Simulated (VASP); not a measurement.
**Lattice of FeSi2 (Linzhiite) across functionals and dispersion corrections**

Aim: relax FeSi2 (Linzhiite) at several levels and hold each cell against experiment. The levels: PBEsol, LDA, PBE, r2SCAN and PBEsol + D3(BJ). LASPH is on for some levels and off for others; the table marks which. The start is a cell from a database of measured crystal structures.

Method: PBEsol, spin-polarised from a ferromagnetic start (one magnetic atom a cell); plane waves and PAW (Fe, Si), in the first sound run; inputs show where later runs differ, in VASP 6.6.1.

### 1. Set-up

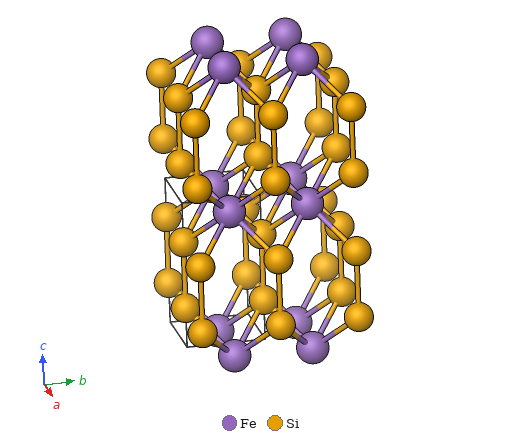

Start, viewed slightly off an axis; iron purple, silicon orange. 2×2×2 cells are drawn. Some periodic images of atoms are drawn too.

Structure file:

```xyz
3
Lattice="2.6960 0.0000 0.0000 0.0000 2.6960 0.0000 0.0000 0.0000 5.1470" Properties=species:S:1:pos:R:3 pbc="T T T"
Fe    1.3480    1.3480    0.0000
Si    0.0000    0.0000    1.3984
Si    0.0000    0.0000    3.7486
```

### 2. Relaxation with PBEsol

Properties are meant for the cell that this level of theory prefers, so cell and atoms are relaxed first (ISIF = 3) until forces and stress are small; EDIFFG sets the threshold. PBEsol restores the gradient expansion of exchange and is tuned for the cells of solids.

INCAR

```
SYSTEM = FeSi2
PREC = Accurate
ENCUT = 520
EDIFF = 1E-06
NELM = 100
ISMEAR = -1
SIGMA = 0.05
LREAL = .FALSE.
ALGO = Normal
GGA = PS
NBANDS = 15
ISPIN = 2
MAGMOM = 3 0 0
LMAXMIX = 4
LORBIT = 11
LWAVE = .FALSE.
LCHARG = .FALSE.
KPAR = 2
IBRION = 2
NSW = 60
ISIF = 3
EDIFFG = -0.01
```

POSCAR

```
FeSi2
1.0
    2.6960000000      0.0000000000      0.0000000000
    0.0000000000      2.6960000000      0.0000000000
    0.0000000000      0.0000000000      5.1470000000
Fe Si
1 2
Direct
    0.5000000000      0.5000000000      0.0000000000
    0.0000000000      0.0000000000      0.2717000000
    0.0000000000      0.0000000000      0.7283000000
```

KPOINTS

```
Automatic mesh
0
Gamma
8 8 5
0 0 0
```

The projector-augmented-wave data sets are Fe and Si (PBE family, release 64).

Run with:

```console
mpirun -np 2 vasp_std
```

Log:

```text
[banner, memory and clock lines left out]
running    2 mpi-ranks, on    1 nodes
 distrk:  each k-point on    1 cores,    2 groups
 distr:  one band on    1 cores,    1 groups

 POSCAR found type information on POSCAR FeSi
 POSCAR found :  2 types and       3 ions
|                                                                             |
|               ----> ADVICE to this user running VASP <----                  |
|                                                                             |
|     You enforced a specific xc type in the INCAR file but a different       |
|     [... a line on the potential file left out ...]
|     I HOPE YOU KNOW WHAT YOU ARE DOING!                                     |
|                                                                             |

 LDA part: xc-table for (Slater+PW92), standard interpolation
 POSCAR, INCAR and KPOINTS ok, starting setup
 FFT: planning ... GRIDC
 FFT: planning ... GRID_SOFT
 FFT: planning ... GRID
 WAVECAR not read
 entering main loop
       N       E                     dE             d eps       ncg     rms          rms(c)
DAV:   1     0.539847080007E+02    0.53985E+02   -0.67907E+03  2708   0.104E+03
DAV:   2    -0.197679488184E+02   -0.73753E+02   -0.65265E+02  2805   0.198E+02
DAV:   3    -0.228693332874E+02   -0.31014E+01   -0.29967E+01  3684   0.444E+01
DAV:   4    -0.229295406383E+02   -0.60207E-01   -0.60086E-01  3109   0.593E+00
DAV:   5    -0.229311316018E+02   -0.15910E-02   -0.15907E-02  3721   0.102E+00    0.191E+01
DAV:   6    -0.267585467408E+02   -0.38274E+01   -0.22508E+01  3507   0.983E+01    0.208E+01
DAV:   7    -0.219794036500E+02    0.47791E+01   -0.15420E+01  3630   0.870E+01    0.582E+00
DAV:   8    -0.219753512370E+02    0.40524E-02   -0.67888E-01  3428   0.840E+00    0.227E+00
DAV:   9    -0.219458074694E+02    0.29544E-01   -0.65016E-02  3767   0.464E+00    0.120E+00
DAV:  10    -0.219432279714E+02    0.25795E-02   -0.42461E-03  3370   0.532E-01    0.535E-01
DAV:  11    -0.219422305122E+02    0.99746E-03   -0.69580E-04  3485   0.216E-01    0.164E-01
DAV:  12    -0.219422337023E+02   -0.31901E-05   -0.14774E-04  3411   0.974E-02    0.700E-02
DAV:  13    -0.219422602182E+02   -0.26516E-04   -0.19102E-05  4011   0.698E-02    0.352E-02
DAV:  14    -0.219422771957E+02   -0.16977E-04   -0.22362E-05  3943   0.913E-02    0.190E-02
DAV:  15    -0.219422798389E+02   -0.26433E-05   -0.41831E-06  3544   0.281E-02    0.789E-03
DAV:  16    -0.219422810479E+02   -0.12089E-05   -0.84164E-07  1778   0.211E-02    0.590E-03
DAV:  17    -0.219422815199E+02   -0.47208E-06   -0.96107E-07  1747   0.166E-02
   1 F= -.21942282E+02 E0= -.21937153E+02  d E =-.219423E+02  mag=     0.0004
 curvature:   0.00 expect dE= 0.000E+00 dE for cont linesearch  0.000E+00
 trial: gam= 0.00000 g(F)=  0.689E-03 g(S)=  0.401E-01 ort = 0.000E+00 (trialstep = 0.100E+01)
 search vector abs. value=  0.408E-01
 bond charge predicted
       N       E                     dE             d eps       ncg     rms          rms(c)
DAV:   1    -0.222165205216E+02   -0.27424E+00   -0.29716E+00  2952   0.320E+01    0.541E+00
DAV:   2    -0.229659173625E+02   -0.74940E+00   -0.30083E+00  3472   0.461E+01    0.876E+00
DAV:   3    -0.219421618132E+02    0.10238E+01   -0.18993E+00  3552   0.367E+01    0.105E+00
DAV:   4    -0.219383773644E+02    0.37844E-02   -0.81654E-02  3022   0.213E+00    0.510E-01
DAV:   5    -0.219355713833E+02    0.28060E-02   -0.52318E-03  3743   0.146E+00    0.136E-01
DAV:   6    -0.219354805396E+02    0.90844E-04   -0.37666E-04  4008   0.232E-01    0.632E-02
DAV:   7    -0.219354624608E+02    0.18079E-04   -0.30333E-05  3989   0.866E-02    0.205E-02
DAV:   8    -0.219354620236E+02    0.43718E-06   -0.71692E-06  3563   0.420E-02
   2 F= -.21935462E+02 E0= -.21930761E+02  d E =0.681950E-02  mag=    -0.0000
[...]
3 F= -.21951323E+02 E0= -.21946378E+02  d E =-.904153E-02  mag=    -0.0000
[...]
4 F= -.21951321E+02 E0= -.21946380E+02  d E =-.903963E-02  mag=     0.0000
[...]
5 F= -.21951355E+02 E0= -.21946412E+02  d E =-.333533E-04  mag=     0.0000
[...]
6 F= -.21951368E+02 E0= -.21946427E+02  d E =-.469875E-04  mag=    -0.0000
[...]
7 F= -.21951361E+02 E0= -.21946403E+02  d E =0.754824E-05  mag=    -0.0000
 trial-energy change:    0.000008  1 .order    0.000003   -0.000023    0.000030
 step:   0.2727(harm=  0.3664)  dis= 0.00013  next Energy=   -21.951372 (dE=-0.371E-05)
 bond charge predicted
       N       E                     dE             d eps       ncg     rms          rms(c)
DAV:   1    -0.219514144346E+02   -0.53504E-04   -0.52792E-04  3057   0.398E-01    0.671E-02
DAV:   2    -0.219515448418E+02   -0.13041E-03   -0.50671E-04  3564   0.605E-01    0.112E-01
DAV:   3    -0.219513714365E+02    0.17341E-03   -0.24821E-04  3504   0.435E-01    0.126E-02
DAV:   4    -0.219513709622E+02    0.47435E-06   -0.94732E-06  2798   0.235E-02
   8 F= -.21951371E+02 E0= -.21946424E+02  d E =-.282089E-05  mag=     0.0000
 curvature:  -0.20 expect dE=-0.341E-05 dE for cont linesearch -0.164E-05
 trial: gam= 0.00000 g(F)=  0.108E-06 g(S)=  0.171E-04 ort =-0.163E-04 (trialstep = 0.716E+00)
 search vector abs. value=  0.172E-04
 reached required accuracy - stopping structural energy minimisation
```

It took 1.9 min on 2 MPI ranks of Intel Xeon Platinum 8488C (Sapphire Rapids), shared host; peak memory 0.36 GiB; 3.9 min of CPU time.

Lines that name or quote the potential files are left out of all logs, and their timing lines are given in words.

Parts of OUTCAR (step 2):

```text
ion  position               nearest neighbor table
   1  0.500  0.500  0.000-   2 2.36   3 2.36   2 2.36   3 2.36   2 2.36   3 2.36   2 2.36   3 2.36

  LATTYP: Found a simple tetragonal cell.
 ALAT       =     2.6960000000
 C/A-ratio  =     1.9091246291

 Subroutine GETGRP returns: Found 16 space group operations
 (whereof 16 operations were pure point group operations)

The static configuration has the point symmetry D_4h.

 Found     45 irreducible k-points:

   k-points           NKPTS =     45   k-points in BZ     NKDIM =     45   number of bands    NBANDS=     15

   dimension x,y,z NGX =    20 NGY =   20 NGZ =   40
   dimension x,y,z NGXF=    40 NGYF=   40 NGZF=   80

   ENCUT  =  520.0 eV  38.22 Ry    6.18 a.u.   5.01  5.01  9.57*2*pi/ulx,y,z

   NELECT =      16.0000    total number of electrons

 k-points in reciprocal lattice and weights: Automatic mesh
   0.00000000  0.00000000  0.00000000       0.003
   0.12500000  0.00000000  0.00000000       0.013
   0.25000000  0.00000000  0.00000000       0.013
   0.37500000  0.00000000  0.00000000       0.013
   0.50000000  0.00000000  0.00000000       0.006
   0.12500000  0.12500000  0.00000000       0.013
   0.25000000  0.12500000  0.00000000       0.025
   0.37500000  0.12500000  0.00000000       0.025
   0.50000000  0.12500000  0.00000000       0.013
[...]
0.50000000  0.37500000  0.40000000       0.025
   0.50000000  0.50000000  0.40000000       0.006

 average (electrostatic) potential at core
       1 -39.2178       2 -79.6208       3 -79.6208

 E-fermi :  10.0000

 spin component 1
 k-point     1 :       0.0000    0.0000    0.0000
  band No.  band energies     occupation
    ...
      4       6.4011      1.00000
      5       8.3488      1.00000
      6       8.5008      1.00000
      7       8.5008      1.00000
      8       9.3950      0.99999
      9      14.5782      0.00000
     10      14.5782      0.00000
     11      16.6119      0.00000
     12      17.1427      0.00000
     13      18.0270      0.00000
    ...

 k-point     2 :       0.1250    0.0000    0.0000
  band No.  band energies     occupation
    ...
      4       6.3706      1.00000
      5       8.2282      1.00000
      6       8.3133      1.00000
      7       8.5591      1.00000
      8       9.1243      1.00000
      9      12.2542      0.00000
     10      15.0097      0.00000
     11      16.2169      0.00000
     12      17.0013      0.00000
     13      17.6551      0.00000
    ...

 k-point     3 :       0.2500    0.0000    0.0000
  band No.  band energies     occupation
    ...
      4       5.7074      1.00000
      5       7.5415      1.00000
      6       7.9596      1.00000
      7       8.5726      1.00000
      8       8.7037      1.00000
      9      10.3256      0.00148
     10      13.8215      0.00000
     11      15.5006      0.00000
     12      16.1005      0.00000
     13      17.9100      0.00000
    ...

 k-point     4 :       0.3750    0.0000    0.0000
  band No.  band energies     occupation
    ...
      4       4.4761      1.00000
      5       6.6908      1.00000
      6       7.4379      1.00000
      7       8.1119      1.00000
      8       8.8541      1.00000
      9      10.0655      0.21257
     10      12.1182      0.00000
     11      13.1521      0.00000
     12      17.5515      0.00000
     13      17.9454      0.00000
    ...

 k-point     5 :       0.5000    0.0000    0.0000
  band No.  band energies     occupation
    ...
      4       5.5210      1.00000
      5       6.1980      1.00000
      6       6.8028      1.00000
      7       7.9395      1.00000
      8       8.9182      1.00000
      9      10.1174      0.08735
     10      11.5100      0.00000
     11      12.3072      0.00000
     12      17.9552      0.00000
     13      18.5976      0.00000
    ...

 k-point     6 :       0.1250    0.1250    0.0000
  band No.  band energies     occupation
    ...
      4       6.4040      1.00000
      5       7.9715      1.00000
      6       8.2538      1.00000
      7       8.6371      1.00000
      8       8.8338      1.00000
      9      12.1361      0.00000
     10      13.1334      0.00000
     11      15.9589      0.00000
     12      17.3347      0.00000
     13      17.7902      0.00000
    ...

  Total       -0.0216859     -0.0216859     -0.0110739      0.0000000      0.0000000      0.0000000
  in kB       -0.9468193     -0.9468193     -0.4834922      0.0000000      0.0000000      0.0000000
  external PRESSURE =      -0.7923769 kB  Pullay stress =       0.0000000 kB

  energy-cutoff  :      520.00
  volume of cell :       36.70
      direct lattice vectors                 reciprocal lattice vectors
     2.681034596  0.000000000  0.000000000     0.372990338 -0.000000000 -0.000000000
     0.000000000  2.681034596 -0.000000000    -0.000000000  0.372990338 -0.000000000
     0.000000000  0.000000000  5.105232170    -0.000000000  0.000000000  0.195877478

 POSITION                                       TOTAL-FORCE (eV/Angst)
 -----------------------------------------------------------------------------------
      1.34052      1.34052      0.00000        -0.000000      0.000000      0.000000
      0.00000      0.00000      1.38660        -0.000000      0.000000     -0.001059
      2.68103      0.00000      3.71863         0.000000     -0.000000      0.001059
 -----------------------------------------------------------------------------------
    total drift:                               -0.000000     -0.000000     -0.000000

  FREE ENERGIE OF THE ION-ELECTRON SYSTEM (eV)
  ---------------------------------------------------
  free  energy   TOTEN  =       -21.9513709622 eV

  energy  without entropy=      -21.9414762235  energy(sigma->0) =      -21.94642359

 reached required accuracy - stopping structural energy minimisation

 total charge
# of ion       s       p       d       tot
------------------------------------------
    1        0.469   0.706   6.711   7.885
    2        0.734   0.899   0.000   1.632
    3        0.734   0.899   0.000   1.632
--------------------------------------------------
tot          1.936   2.503   6.711  11.150

 magnetization (x)
# of ion       s       p       d       tot
------------------------------------------
    1        0.000   0.000   0.000   0.000
    2       -0.000  -0.000   0.000  -0.000
    3       -0.000  -0.000   0.000  -0.000
--------------------------------------------------
tot          0.000  -0.000   0.000   0.000

[... 2 further parts left out ...]
```

CONTCAR:

```
FeSi2
   1.00000000000000
     2.6810345959142903    0.0000000000000000    0.0000000000000000
     0.0000000000000000    2.6810345959142903   -0.0000000000000000
     0.0000000000000000    0.0000000000000000    5.1052321704781649
  Fe              Si
     1     2
Direct
     0.5000000000000000    0.5000000000000000    0.0000000000000000
     0.0000000000000000    0.0000000000000000    0.2716043916353081
     1.0000000000000000    0.0000000000000000    0.7283956083646917
```

The moments of the start collapse, so the state is non-magnetic; other starts or orders were not tried. The k-mesh is coarse for a metal. LASPH is off, so gradient terms of the non-spherical density inside the spheres are left out; for open d or f shells this can shift gaps and moments. The PAW data sets were made with PBE, which is usual practice but a small mismatch for other functionals. The run keeps the 16 symmetry operations of its start, so it cannot find a distortion of lower symmetry.

Relaxation path:

| step | energy less that of the first step (eV) | largest force (eV/Å) | pressure (GPa) | volume (Å³) |
| --- | --- | --- | --- | --- |
| 1 | 0.0000 | 0.0845 | -3.85 | 37.41 |
| 2 | 0.0068 | 0.2138 | 5.47 | 35.81 |
| 3 | -0.0090 | 0.0383 | -0.12 | 36.71 |
| 4 | -0.0090 | 0.0411 | -0.02 | 36.70 |
| 5 | -0.0091 | 0.0169 | 0.10 | 36.68 |
| 6 | -0.0091 | 0.0034 | 0.09 | 36.69 |
| 7 | -0.0091 | 0.0111 | -0.12 | 36.72 |
| 8 | -0.0091 | 0.0011 | -0.08 | 36.70 |

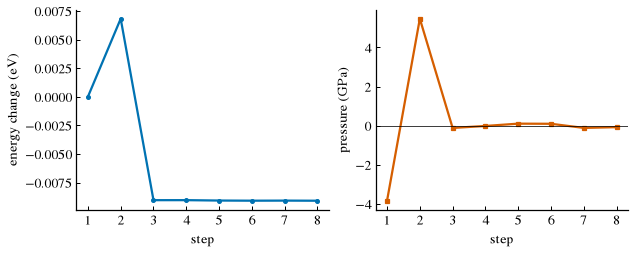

Energy and pressure along the relaxation.

| conventional cell, symmetrised | before | after | change |
| --- | --- | --- | --- |
| a (Å) | 2.696 | 2.681 | -0.6 % |
| b (Å) | 2.696 | 2.681 | -0.6 % |
| c (Å) | 5.147 | 5.105 | -0.8 % |
| volume (Å³/atom) | 12.47 | 12.23 | -1.9 % |

The relaxed structure:

```xyz
3
Lattice="2.6810 0.0000 0.0000 0.0000 2.6810 0.0000 0.0000 0.0000 5.1052" Properties=species:S:1:pos:R:3 pbc="T T T"
Fe    1.3405    1.3405    0.0000
Si    0.0000    0.0000    1.3866
Si    0.0000    0.0000    3.7186
```

Numbers from this step:

```
electrons                       : 16
bands                           : 15
irreducible k-points            : 45
symmetry operations             : 16
free energy (TOTEN)             : -21.95 eV
energy at zero smearing         : -21.95 eV
Fermi energy                    : 10 eV
pressure                        : -0.07924 GPa
metallic                        : yes
SCF cycles over all ionic steps : 54
```

The spin moment in the PAW sphere vanishes on all atoms.

It ends with a largest force of 0.001 eV/Å and a pressure of -0.08 GPa. The volume lies -1.9 % from that of the database's start, which holds the thermal and zero-point expansion of its experiment. The conventional cell has a = 2.681 and c = 5.105 Å.

[end of part 1 of 3]

[Lines on the potential files, build, host, timing and source positions are cut from VASP's logs without a mark.]

[Logs are printed without paths, hosts, clocks, repeated set-up lines and the standing remarks that a program may print on its own settings, such as how far it seeks lower states.]

[Hosts, paths, dates, database ids (printed as entryN), source tags and the programs' standing remarks are cut or masked in the printed files.]

[A measured line is paired with the nearest computed mode of its activity, which favours agreement.]

[In band tables of VASP the shares of atoms and orbitals are scaled to a sum of 1 inside the atoms' spheres.]
